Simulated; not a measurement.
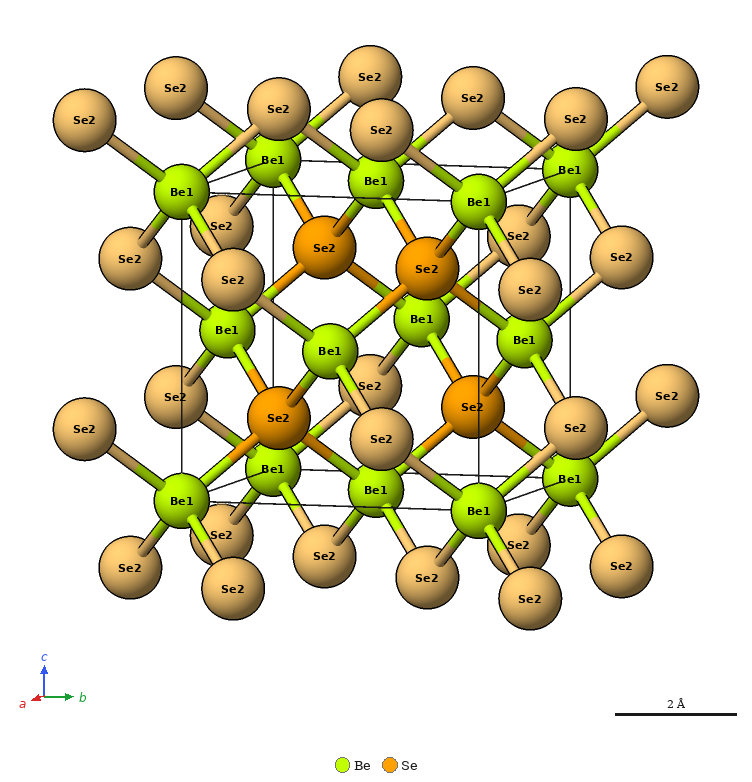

Fig. 1: The input geometry (ball-and-stick view of the cell 4 times as large as that of the calculation, set on its symmetry axes, seen slightly off an axis; neighbours outside the cell are drawn fainter; atoms are numbered from 1 in the order of the input). An atom can appear more than once, as a periodic image.

## Run report: BeSe, single-point calculation

The run: single-point calculation of BeSe (F-43m, 2 atoms in the cell). Method and program: DFT, r2SCAN, plane waves, PAW, no spin polarisation.

The structure derives from an entry of the Crystallography Open Database. The geometry comes from this level: r2SCAN. It belongs to a series of runs on one base structure; here: kpoints.mp_grid.grid = [4, 4, 4]. Figures and captions count atoms from 1; the log counts them from 0 in places.

Input file:
```yaml
crystal:
  lattice:
    - [0.0, 2.5810355899, 2.5810355899]
    - [2.5810355899, 0.0, 2.5810355899]
    - [2.5810355899, 2.5810355899, 0.0]
  atoms:
    - { symbol: Be, position: [0.0, 0.0, 0.0] }
    - { symbol: Se, position: [0.25, 0.25, 0.25] }
kpoints:
  mp_grid: { grid: [4, 4, 4] }
hamiltonian:
  xc: r2scan
scf:
  occupations: { method: fixed }
  n_extra_bands: 4
output:
  forces: true
  stress: true
  eigenvalues: true
```

Launched with:
```bash
dft run input.yaml --threads 4 --pin off --max-ram 3686MiB --backend cpu --events-out ev --progress --plain --runs-dir out
```

What the program printed:
```
scf.n_extra_bands = 4 over 9 filled bands (N_el = 18.0): the run solves 13 bands
Engine: dft, aarch64-unknown-linux-gnu
Pseudopotentials: kind: paw
Pseudopotential: Be, paw, valence charge 2, recommended cutoff 500 eV (meta_gga), Be.paw
Pseudopotential: Se, paw, valence charge 16, recommended cutoff 500 eV (meta_gga), Se.paw
Functional definition: r2SCAN
  parameter k0 = 0.174
  parameter k1 = 0.065
  parameter a1 = 4.9479
  exchange = r2scan_x(k0 = k0, k1 = k1, a1 = a1)
  correlation = r2scan_c
Crystal: 2 atoms, lattice volume = 34.388 Å³
Basis set: ecut = 500 eV, 893 PW (Γ), exchange–correlation on 108×108×108 points (64 copies of the dense FFT grid, shifted against one another)
Bands: 13, of which v1, the nominal top of the filled ones, is band 9 counted from 1 (8 counted from 0)
Symmetry: 24 space group operations
Space group: F-43m (ITA 216), of the structure as read, at distance tolerance 3.3e-5 Å
k-points: 8 of 64 (time reversal used)
Non-local potential: Be, projectors of the file, l = 0: 2, l = 1: 2, l = 2: 1
Non-local potential: Se, projectors of the file, l = 0: 2, l = 1: 2, l = 2: 3, l = 3: 1
PAW form: soft (Blöchl's): semilocal exchange-correlation on the pseudo side does not see the compensation charge
PAW frozen core: Be, regenerated for the run's functional (the file was generated under x = pbe(κ = 0.804, μ = 0.2195149727645171), c = pbe(β = 0.06672455060314922))
PAW frozen core: Se, regenerated for the run's functional (the file was generated under x = pbe(κ = 0.804, μ = 0.2195149727645171), c = pbe(β = 0.06672455060314922))
PAW one-centre angular grid: Be, 302 points (default); XC on 255 of its mesh's 2635 points in the sphere
PAW one-centre angular grid: Se, 590 points (default); XC on 160 Gauss nodes
Initial density: superposition of atomic densities (neutral atoms: chi_scale 0, normalization atom), corrected by the library's trained network
Initial wavefunctions: pseudopotential atomic-orbital guess
Functional: x = r2scan, c = r2scan; τ floored in thin density (d = 2e-4 eV/Å³)
SCF iter   1: F=—  HF=-5573.229406 eV  |F-HF|=—  |Δ(HF+E_count)|=         —  Δρ=6.16e-3  dr2=1.96e-2  dr2_τ=2.48e-2  ethr=1.77e-3  ⟨swp⟩=4.8  Hψ=547  notcnv=0  defer=10
preconditioner: auto → none  [insulator: Δε(μ)=3.098 eV  Ē_g=12.861 eV  n_scr=14 (ndim 8)  ℏωp=17.9 eV  f_vac=0.010  ε∞_Penn≈2.9]
SCF iter   2: F=—  HF=-5573.282123 eV  |F-HF|=—  |Δ(HF+E_count)|=   5.27e-2  Δρ=2.39e-3  dr2=1.42e-3  dr2_τ=1.39e-4  ethr=1.09e-4  ⟨swp⟩=3.0  Hψ=262  notcnv=0  defer=11
SCF iter   3: F=—  HF=-5573.282809 eV  |F-HF|=—  |Δ(HF+E_count)|=   6.87e-4  Δρ=1.00e-3  dr2=2.36e-4  dr2_τ=6.11e-6  ethr=7.88e-6  ⟨swp⟩=3.0  Hψ=196  notcnv=0  defer=12
SCF iter   4: F=—  HF=-5573.282915 eV  |F-HF|=—  |Δ(HF+E_count)|=   1.05e-4  Δρ=1.49e-4  dr2=4.58e-6  dr2_τ=1.44e-7  ethr=1.31e-6  ⟨swp⟩=2.0  Hψ=154  notcnv=0  defer=12
SCF iter   5: F=—  HF=-5573.282915 eV  |F-HF|=—  |Δ(HF+E_count)|=   7.20e-8  Δρ=2.13e-5  dr2=1.19e-7  dr2_τ=2.35e-9  ethr=2.54e-8  ⟨swp⟩=2.0  Hψ=127  notcnv=0
SCF iter   6: F=-5573.282915 eV  HF=-5573.282915 eV  |F-HF|=6.93e-9  |Δ(HF+E_count)|=   1.86e-7  Δρ=6.96e-6  dr2=1.76e-8  dr2_τ=4.12e-10  ethr=5.56e-10  ⟨swp⟩=5.9  Hψ=525  notcnv=0
SCF 1 converged in 6 iterations: F = -5573.282915 eV  dr2 = 1.76e-8
  greatest PAW one-centre occupation: 1.000 electrons in one spin orbital (limit 2), on the Se atom at site 1 (counted from 0), in its partial waves of l = 2
SCF converged after 6 iterations
Free energy (F): -5573.282915 eV
Harris-Foulkes:  -5573.282915 eV  (|F-HF|=6.93e-9)
Internal energy: -5573.282915 eV  (E = F + TS)
E sigma→0 (E₀):  -5573.282915 eV
Fermi energy:    6.616310 eV
--- Per-component energies (eV) ---
  E_band       = -397.504855
  E_kinetic    = 139.577011
  E_local      = -2534.415942  (includes V_loc(G=0)·N_el)
  E_nonlocal   = -592.037086
  E_hartree    = 1252.554406
  E_xc         = -117.641985
  E_vxc        = -128.468515  (∫ρ·V_xc dr)
  E_paw        = -1985.321066  (= ΣΔE_a)
  E_vpaw       = 206.718947  (= ΣTr[D̂ρ^β])
  E_aug_tail   = -0.000212  (compensation charges beyond the density's cutoff)
  E_vtau       = 6.009684  (kinetic-family band-sum trace: ∫τ·v_τ [+ j·A + Jᵃ·Aᵃ] dr)
  E_ewald      = -1734.221242
  E_core_change = -1.776797  (= ΣΔE_core)
  E_smearing   = -0.000000  (= −TS)
  E_closure    = -0.000000  (closes the sum)
  Σ components = -5573.282915   (vs F -5573.282915, Δ=0.00e0)
--- Forces (eV/Å), atoms counted from 1 ---
  atom   1  Be     0.00000000    -0.00000000     0.00000000
  atom   2  Se    -0.00000000    -0.00000000     0.00000000
  max |Σ_I F_I| component: 3.52e-16 eV/Å
--- Stress (GPa, compression-positive) ---
        0.471018       0.000000      -0.000000
        0.000000       0.471018       0.000000
       -0.000000       0.000000       0.471018
  P = ⅓ Tr σ = 0.4710 GPa (4.710 kbar)
--- Band table (eV; the first three rows and the last of 8) ---
  k-point 0: bands = ["-40.7341", "-40.7341", "-40.7341", "-40.7260", "-40.7260", "-7.6419", "6.6163", "6.6163", "6.6163", "11.6507", "12.2049", "12.2049", "12.2049"]
  k-point 1: bands = ["-40.7337", "-40.7336", "-40.7336", "-40.7259", "-40.7259", "-7.0496", "3.1876", "5.9933", "5.9933", "11.6947", "13.1192", "13.1192", "15.6355"]
  k-point 2: bands = ["-40.7334", "-40.7332", "-40.7332", "-40.7258", "-40.7258", "-6.2495", "0.8127", "5.5349", "5.5349", "11.5149", "13.1602", "13.1602", "17.3763"]
  k-point 7: bands = ["-40.7333", "-40.7332", "-40.7322", "-40.7262", "-40.7255", "-5.7337", "2.1035", "2.7711", "3.3178", "13.2310", "14.5195", "14.6445", "15.2035"]
```

Results in brief:

| quantity | value |
| --- | --- |
| outcome | converged |
| space group (tolerance 0.01 Å) | F-43m (216) |
| electrons treated | 18 |
| free energy | −5573.2829 eV |
| Fermi energy | 6.616 eV |
| gap on the k-point mesh | 3.11 eV |
| pressure | 0.47 GPa |
| largest force (length of the vector) | under 0.001 eV/Å |
| hardware | 4 threads of Arm Neoverse N1, 112 GiB of memory available, shared host |
| wall time | 1.1 s (CPU time 3 s) |
| peak memory | 0.35 GiB |

Settings chosen away from the usual ones: kpoints.mp_grid.grid = [4, 4, 4].
